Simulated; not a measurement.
# SrZrO3: spectral function in the small cell's zone, part 2 of 2

How much of the parent's band structure survives the superstructure in SrZrO3?

DFT, LDA, plane-wave PAW, default files, scalar-relativistic.

So far: Set-up; Effective bands.

### 2. Effective bands (continued)

The intensity has structure finer than the step of the table below, so its rows give means over 2 eV, whole bins alone (the curve runs from -26.7 to 1.41 eV). Peaks (eV: height): Zr L-beta2 -15.6: 25.7, -3.0: 100.0; O K -0.6: 99.5; O K, E along x -2.0: 75.1, -0.6: 100; O K, E along y -0.7: 100; O K, E along z -0.6: 100.

Shapes are the site's partial DOS without matrix elements, which overweights lines from ligand s bands. Table of intensity by emission energy less the core level's binding energy, zero at the valence-band maximum; means over each step; values in % of the unpolarised maximum:

| emission energy less the core level's binding energy (eV) | Zr L-beta2 | O K | O K, E along x | O K, E along y | O K, E along z |
| --- | --- | --- | --- | --- | --- |
| -24 | 0.915 | 0.601 | 0.592 | 0.607 | 0.605 |
| -22 | 1.08 | 0.0708 | 0.0691 | 0.0723 | 0.0710 |
| -20 | 1.94 | 0.0469 | 0.0458 | 0.0481 | 0.0468 |
| -18 | 5.69 | 0.0572 | 0.0555 | 0.0592 | 0.0569 |
| -16 | 20.8 | 0.263 | 0.244 | 0.288 | 0.257 |
| -14 | 12.5 | 0.360 | 0.319 | 0.415 | 0.347 |
| -12 | 3.95 | 0.107 | 0.104 | 0.109 | 0.106 |
| -10 | 3.06 | 0.146 | 0.145 | 0.147 | 0.146 |
| -8 | 4.51 | 0.265 | 0.263 | 0.267 | 0.264 |
| -6 | 11.7 | 0.717 | 0.703 | 0.732 | 0.715 |
| -4 | 62.0 | 21.4 | 20.8 | 22.1 | 21.3 |
| -2 | 75.2 | 62.1 | 63.0 | 61.6 | 61.8 |
| 0 | 20.2 | 41.6 | 41.2 | 41.4 | 42.1 |

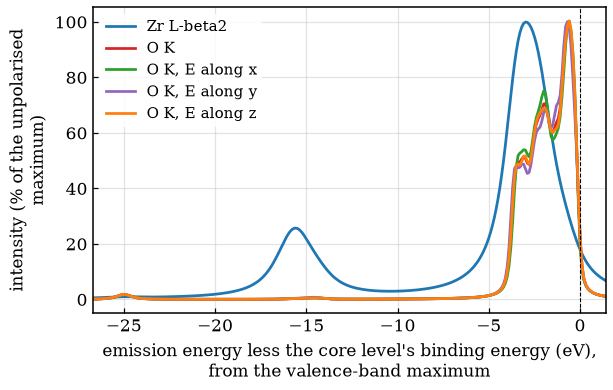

Intensity, plotted against emission energy less the core level's binding energy.

Sums over each group's atoms; left-over states aren't shared out by site. Site centres, by row:

| group | element | shell | occupied states | centre of occupied part (eV) | centre up to the window's top (eV) |
| --- | --- | --- | --- | --- | --- |
| Zr1 | Zr | 5s | 1.917 | -10.54 | -9.003 |
| Zr1 | Zr | 4p | 22.49 | -25.03 | -25.03 |
| Zr1 | Zr | 5p | 1.435 | -9.693 | -9.635 |
| Zr1 | Zr | 4d | 9.627 | -5.287 | 1.073 |
| Sr5 | Sr | 5s | 0.6346 | -8.373 | -2.546 |
| Sr5 | Sr | 4p | 11.78 | -14.79 | -14.79 |
| Sr5 | Sr | 5p | 0.168 | -2.281 | -1.761 |
| Sr7 | Sr | 5s | 0.6338 | -8.474 | -2.432 |
| Sr7 | Sr | 4p | 11.76 | -14.68 | -14.68 |
| Sr7 | Sr | 5p | 0.182 | -2.192 | -1.723 |
| O9 | O | 2s | 7.025 | -15.3 | -15.06 |
| O9 | O | 2p | 20.35 | -1.974 | -1.593 |
| O13 | O | 2s | 6.996 | -15.4 | -15.12 |
| O13 | O | 2p | 20.27 | -2.095 | -1.696 |
| O17 | O | 2s | 7.009 | -15.34 | -15.09 |
| O17 | O | 2p | 20.3 | -2.023 | -1.631 |

Shapes are the site's partial DOS without matrix elements, which overweights lines from ligand s bands. Emission peaks, by row:

| line | energy (eV) | height (%) |
| --- | --- | --- |
| Zr L-beta2 | -15.57 | 25.71 |
| Zr L-beta2 | -2.968 | 100 |
| O K | -3.068 | 51.5 |
| O K | -1.918 | 70.89 |
| O K | -0.6183 | 100 |
| O K, E along x | -3.068 | 54.06 |
| O K, E along x | -1.968 | 75.37 |
| O K, E along x | -0.6183 | 100.6 |
| O K, E along y | -3.518 | 48.39 |
| O K, E along y | -3.168 | 48.98 |
| O K, E along y | -1.918 | 68.74 |
| O K, E along y | -0.7183 | 100.2 |
| O K, E along z | -3.418 | 48.99 |
| O K, E along z | -3.068 | 51.98 |
| O K, E along z | -1.968 | 69.02 |
| O K, E along z | -0.6183 | 100.5 |

Recipe: projected DOS times atomic cross section and asymmetry factor (unpolarised light, 90° from the beam), occupied states only, Fermi edge at 300 K, a Lorentzian width of 0.1 eV growing by 0.03 eV per eV of binding energy, and a resolution of 0.3 eV. Curves are cut 10 eV under the photon energy, above any shell that the free atom's threshold puts out of reach, or at the lower edge of the window: 11.2 eV at 21.2 eV, 26.7 eV at 100 eV, 26.7 eV at 600 eV, 26.7 eV at 1486.7 eV and 26.7 eV at 8047.8 eV. A star in tables and legends marks shells that hold the states left over by the projection (0.9 % of the filled ones), a stand-in for orbitals that the files don't project on. Matrix elements of the solid and inelastic losses aren't modelled, nor non-dipole terms, which matter above 3 keV.

Share of each shell in the spectrum's area (%), by photon energy:

| shell | 21.2 eV | 100 eV | 600 eV | 1486.7 eV | 8047.8 eV |
| --- | --- | --- | --- | --- | --- |
| O 2s | 0.0 | 23.4 | 24.3 | 17.0 | 11.8 |
| O 2p | 78.9 | 68.0 | 9.2 | 2.5 | 0.3 |
| Sr 4p | 0.0 | 3.7 | 26.6 | 33.6 | 35.8 |
| Zr 4p | 0.0 | 4.0 | 31.9 | 41.9 | 49.4 |
| Zr 4d | 19.3 | 0.7 | 7.0 | 4.1 | 0.9 |
| Sr 4d* | 1.6 | 0.1 | 0.5 | 0.2 | 0.0 |

At this lattice the functional leaves a pressure of -6.9 GPa, which narrows the bands against the functional's own equilibrium.

### 3. Other settings

This step: DFT, LDA, plane-wave PAW, default files, scalar-relativistic; changed: basis.ecutwfc = "600 eV", kpoints.mp_grid.shift = [0.5, 0.5, 0.5].

Some settings are changed to see whether the read-outs move.

input.yaml

```yaml
crystal:
  lattice:
    - [4.135, -4.1366, 0.0]
    - [4.135, 4.1366, 0.0]
    - [0.0, 0.0, 8.2586]
  atoms:
    - { symbol: Zr, position: [0.5, 0.0, 0.5] }
    - { symbol: Zr, position: [0.5, 0.0, 0.0] }
    - { symbol: Zr, position: [0.0, 0.5, 0.5] }
    - { symbol: Zr, position: [0.0, 0.5, 0.0] }
    - { symbol: Sr, position: [0.4897, 0.5103, 0.75] }
    - { symbol: Sr, position: [0.5103, 0.4897, 0.25] }
    - { symbol: Sr, position: [0.9929, 0.0071, 0.75] }
    - { symbol: Sr, position: [0.0071, 0.9929, 0.25] }
    - { symbol: O, position: [0.77, 0.23, 0.4595] }
    - { symbol: O, position: [0.23, 0.77, 0.9595] }
    - { symbol: O, position: [0.23, 0.77, 0.5405] }
    - { symbol: O, position: [0.77, 0.23, 0.0405] }
    - { symbol: O, position: [0.2694, 0.2694, 0.5] }
    - { symbol: O, position: [0.7306, 0.7306, 0.0] }
    - { symbol: O, position: [0.7306, 0.7306, 0.5] }
    - { symbol: O, position: [0.2694, 0.2694, 0.0] }
    - { symbol: O, position: [0.4618, 0.9666, 0.25] }
    - { symbol: O, position: [0.5382, 0.0334, 0.75] }
    - { symbol: O, position: [0.9666, 0.4618, 0.75] }
    - { symbol: O, position: [0.0334, 0.5382, 0.25] }
kpoints:
  mp_grid: { grid: [4, 4, 4], shift: [0.5, 0.5, 0.5] }
scf:
  occupations: { method: fermi_dirac, width: 0.02 }
  n_extra_bands: 16
hamiltonian:
  xc: lda
  pseudopotentials: { kind: paw }
output:
  forces: true
  stress: true
  eigenstates:
    kpoints:
      - [0.0, 0.0, 0.0]
      - [8.625e-05, 8.625e-05, -0.2498275]
      - [0.0001725, 0.0001725, -0.499655]
      - [0.00025875, 0.00025875, 0.2505175]
      - [0.000345, 0.000345, 0.00069]
      - [-0.124655, 0.125345, 0.00069]
      # [... 12 more points ...]
      - [-0.437279, -0.437279, -0.125096]
      - [-0.374558, -0.374558, -0.250192]
    e_range: [-9.0, 7.0]
    unfold: { supercell_matrix: [[0, -1, 0], [1, 0, 0], [1, 1, 2]] }
basis:
  ecutwfc: "600 eV"
```

Launch:

```console
$ dft run input.yaml --threads 4 --pin off --max-ram 10240MiB --backend cpu --events-out ev --progress --plain --runs-dir out
```

Numbers of over 12 decimals in the logs are rounded to 6 here.

What it wrote:

```text
[...]
Crystal: 20 atoms, lattice volume = 282.524 Å³
Basis set: ecut = 600 eV, 9421 PW (Γ)
Bands: 96, of which v1, the nominal top of the filled ones, is band 80 counted from 1 (79 counted from 0)
Symmetry: 8 space group operations
[...]
k-points: 12 of 64
[...]
SCF iter   1: F=—  HF=-36788.051993 eV  |F-HF|=—  |Δ(HF+E_count)|=         —  Δρ=1.70e-2  dr2=7.70e-1  ethr=1.77e-3  ⟨swp⟩=9.4  Hψ=5961  notcnv=0  defer=30
[...]
SCF iter   7: F=-36787.869456 eV  HF=-36787.869456 eV  |F-HF|=1.68e-8  |Δ(HF+E_count)|=   1.82e-6  Δρ=5.58e-6  dr2=7.48e-8  ethr=6.25e-11  ⟨swp⟩=13.5  Hψ=7828  notcnv=0
SCF 1 converged in 7 iterations: F = -36787.869456 eV  dr2 = 7.48e-8
[...]
NSCF: frozen V_eff on 20 k-points
SCF converged after 7 iterations
Free energy (F): -36787.869456 eV
[...]
Internal energy: -36787.869456 eV  (E = F + TS)
E sigma→0 (E₀):  -36787.869456 eV
Fermi energy:    10.346367 eV
[...]
--- Forces (eV/Å), atoms counted from 1 ---
  atom   1  Zr    -0.00000000     0.00000000     0.00000000
  atom   2  Zr    -0.00000000     0.00000000     0.00000000
  atom   3  Zr    -0.00000000     0.00000000     0.00000000
  atom   4  Zr    -0.00000000     0.00000000     0.00000000
  atom   5  Sr     0.00000000    -0.01994403     0.00000000
  atom   6  Sr     0.00000000     0.01994403     0.00000000
  atom   7  Sr     0.00000000    -0.05864561     0.00000000
  atom   8  Sr     0.00000000     0.05864561     0.00000000
  atom   9  O      0.00000000    -0.05059026    -0.09407380
  atom  10  O      0.00000000     0.05059026    -0.09407380
  atom  11  O      0.00000000     0.05059026     0.09407380
  atom  12  O     -0.00000000    -0.05059026     0.09407380
  atom  13  O      0.21127193     0.00000000     0.00000000
  atom  14  O     -0.21127193     0.00000000     0.00000000
  atom  15  O     -0.21127193    -0.00000000     0.00000000
  atom  16  O      0.21127193     0.00000000     0.00000000
  atom  17  O     -0.36618273     0.08944502     0.00000000
  atom  18  O      0.36618273    -0.08944502     0.00000000
  atom  19  O     -0.36618273    -0.08944502     0.00000000
  atom  20  O      0.36618273     0.08944502     0.00000000
  max |Σ_I F_I| component: 1.39e-17 eV/Å
--- Stress (GPa, compression-positive) ---
       -7.937475       0.000000       0.000000
        0.000000      -5.982265       0.000000
        0.000000       0.000000      -6.755431
  P = ⅓ Tr σ = -6.8917 GPa (-68.917 kbar)
--- Band table (eV; the first three rows and the last of 12) ---
  k-point 0: bands = [... 76 lower, 8.3242, 8.3725, 8.4100, 8.5489, 12.1354, 12.3588, 12.4466, 12.6679, ... 12 higher]
  k-point 1: bands = [... 76 lower, 8.2388, 8.2541, 8.4193, 8.4356, 12.4303, 12.5400, 12.7196, 12.9465, ... 12 higher]
  k-point 2: bands = [... 76 lower, 8.1048, 8.1777, 8.1803, 8.4414, 12.5447, 13.1738, 13.2137, 13.3833, ... 12 higher]
  k-point 11: bands = [... 76 lower, 7.9799, 8.0907, 8.2739, 8.3123, 13.0376, 13.1693, 13.6886, 13.7762, ... 12 higher]
```

Wall time 16 s (4 threads of Intel Xeon Platinum 8488C (Sapphire Rapids), shared host); peak memory 1.6 GiB.

Numbers from this step:

```
free energy       : -36787.8695 eV
Fermi energy      : 10.35 eV
pressure          : -6.892 GPa
gap on the k-mesh : 3.586 eV
```

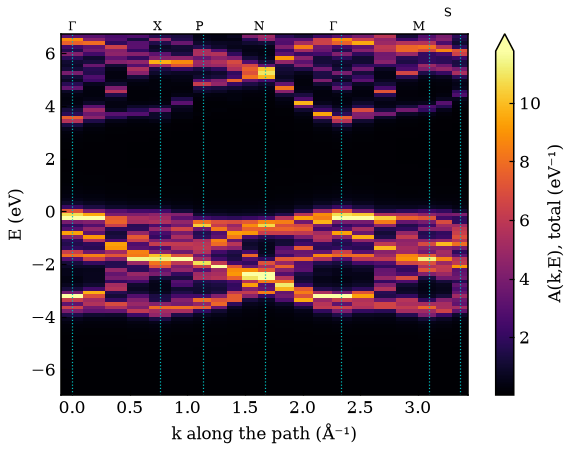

A(k,E), total over k along the path and E. Zero: valence-band maximum.

Peaks of A(k,E) at the labelled points: for each region the eleven nearest the zero at most, each over 6 % of that point's highest, and the highest may be left out; weight and spread sum the levels within three half widths or 0.3 eV, so near peaks share levels. Peaks of the spectral function, the first 40 of 63 rows:

| point | weight on | E (eV) | A (1/eV) | weight near the peak | rms spread of levels (eV) |
| --- | --- | --- | --- | --- | --- |
| Γ | total | -3.66 | 6.38 | 2.151 | 0.076 |
| Γ | total | -3.22 | 11.72 | 3.784 | 0.052 |
| Γ | total | -1.62 | 8.909 | 3.073 | 0.066 |
| Γ | total | -0.84 | 9.377 | 2.668 | 0.04 |
| Γ | total | -0.2 | 15.26 | 5.96 | 0.102 |
| Γ | total | 3.5 | 10.38 | 2.813 | 0.024 |
| Γ | total | 4.72 | 4.015 | 0.96 | 0 |
| Γ | total | 5.24 | 3.868 | 0.913 | 0 |
| Γ | total | 5.94 | 4.48 | 1.097 | 0.062 |
| Γ | total | 6.48 | 10.12 | 3.724 | 0.075 |
| X | total | -3.92 | 4.677 | 2.905 | 0.115 |
| X | total | -3.66 | 7.908 | 3.849 | 0.134 |
| X | total | -2.34 | 4.812 | 1.895 | 0.136 |
| X | total | -2.02 | 9.084 | 5.428 | 0.13 |
| X | total | -1.76 | 14.43 | 5.873 | 0.127 |
| X | total | -1.22 | 6.314 | 1.836 | 0.046 |
| X | total | -0.66 | 4.975 | 1.332 | 0.089 |
| X | total | -0.34 | 8.013 | 2.995 | 0.123 |
| X | total | -0.08 | 5.012 | 3.04 | 0.126 |
| X | total | 3.52 | 0.925 | 0.187 | 0.021 |
| X | total | 3.86 | 3.471 | 0.854 | 0 |
| P | total | -3.62 | 7.809 | 3.89 | 0.132 |
| P | total | -3.38 | 7.909 | 3.89 | 0.132 |
| P | total | -2.86 | 1.329 | 0.151 | 0.017 |
| P | total | -2.46 | 8.344 | 2.085 | 0.043 |
| P | total | -1.94 | 11.03 | 3.822 | 0.076 |
| P | total | -1.56 | 5.645 | 2.324 | 0.113 |
| P | total | -1.44 | 6.217 | 4.118 | 0.171 |
| P | total | -1.18 | 8.677 | 3.258 | 0.124 |
| P | total | -0.54 | 10.39 | 3.973 | 0.071 |
| P | total | -0.46 | 10.75 | 3.973 | 0.071 |
| P | total | 4.86 | 7.298 | 1.93 | 0.056 |
| N | total | -3.08 | 8.428 | 2 | 0.009 |
| N | total | -2.4 | 17.89 | 8 | 0.106 |
| N | total | -2 | 9.085 | 2 | 0.01 |
| N | total | -0.74 | 8.608 | 5 | 0.126 |
| N | total | -0.52 | 10.77 | 6 | 0.144 |
| N | total | 5.18 | 11.63 | 6 | 0.117 |
| N | total | 5.4 | 10.23 | 6 | 0.117 |
| N | total | 6.56 | 5.081 | 2 | 0.071 |

Edge weights, by row:

| state (among the solved points) | E (eV) | k1 | k2 | k3 | weight |
| --- | --- | --- | --- | --- | --- |
| valence top | 0.018 | 0 | 0 | 0 | 0.955 |
| valence top | 0.018 | 0 | 0 | 0.5 | 0.045 |
| conduction bottom | 3.466 | 0 | 0 | 0 | 0.976 |
| conduction bottom | 3.466 | 0 | 0 | 0.5 | 0.024 |

Levels are drawn here with a half width of 0.08 eV, so heights of A(k,E) don't compare between steps with other widths.

Side by side:

| quantity | this run | base run | difference |
| --- | --- | --- | --- |
| gap on the k-mesh (eV) | 3.5864 | 3.4383 | 0.148 |

One result that differs is the gap on the k-mesh, 3.59 eV against 3.44 eV.

The gap on the k-mesh moves by 0.15 eV at most against the base run.

### 4. Summary of results

```
least gap of the main run, on its meshes and path                                                       : 3.43 eV
valence top among the solved points                                                                     : -0.01 eV, weight 0.95 at (0.00, 0.00, 0.00) of the small cell's zone
conduction bottom among the solved points                                                               : 3.44 eV, weight 0.98 at (0.00, 0.00, 0.00) of the small cell's zone
weight of the stored levels near the edges (6 eV each way at most) held by levels of under half a state : 10 %, in 13.5 levels a point
strongest listed peak within 13 eV of the zero, at 1486.7 eV                                            : 3.4 eV binding, mostly Zr 4d
strongest listed peak within 13 eV of the zero, at 21.2 eV                                              : 0.7 eV binding, mostly O 2p
Zr 4d centre of the filled part                                                                         : -5.29 eV (2.4 states an atom)
```

**Reading.** In SrZrO3, 78 % of the unfolded weight of the stored levels near the edges (6 eV each way at most) lies in levels of weight 0.8 or more, which follow one band of the small cell, and 10 % in levels under 0.5 (counting the strongest levels, 40 or so a point); close or degenerate levels can share a band's weight without a visible splitting, and the cell has a gap of 3.43 eV. At 21.2 eV the valence spectrum has its highest listed peaks within 10.8 eV at 0.7 eV (O 2p), 2.1 eV (O 2p) and 3.4 eV (O 2p). At 1486.7 eV the valence spectrum has its highest listed peaks within 13 eV at 0.7 eV (O 2p), 2.4 eV (Zr 4d) and 3.4 eV (Zr 4d), and the deeper Zr 4p line at 25.0 eV is higher still (without the spin–orbit splitting that a measurement shows). The shell named is the one with most of the intensity, cross sections included, not always the one with most states there. Semilocal Kohn–Sham gaps are too small. The cell isn't relaxed at this level (forces up to 0.38 eV/Å). The small cell is a construct: the lattice that results if the sites told apart by the superstructure are taken as alike. No such crystal need exist. Point labels of the unfolded spectra are those of the small cell's ideal zone; band tables of other cells use their own zones, and a strained cell shifts the points a little. In an ordered cell, fractional weights come from the new period, which folds the small cell's bands onto each other and mixes them.

[Logs are printed without paths, hosts, clocks, repeated set-up lines and the standing remarks that a program may print on its own settings, such as how far it seeks lower states.]

[Hosts, paths, dates, database ids (printed as entryN), source tags and the programs' standing remarks are cut or masked in the printed files.]

[Maps of the electrostatic potential energy from the program leave out the sawtooth potential of an applied field or a dipole correction, so their vacuum need not be flat; work functions include it.]
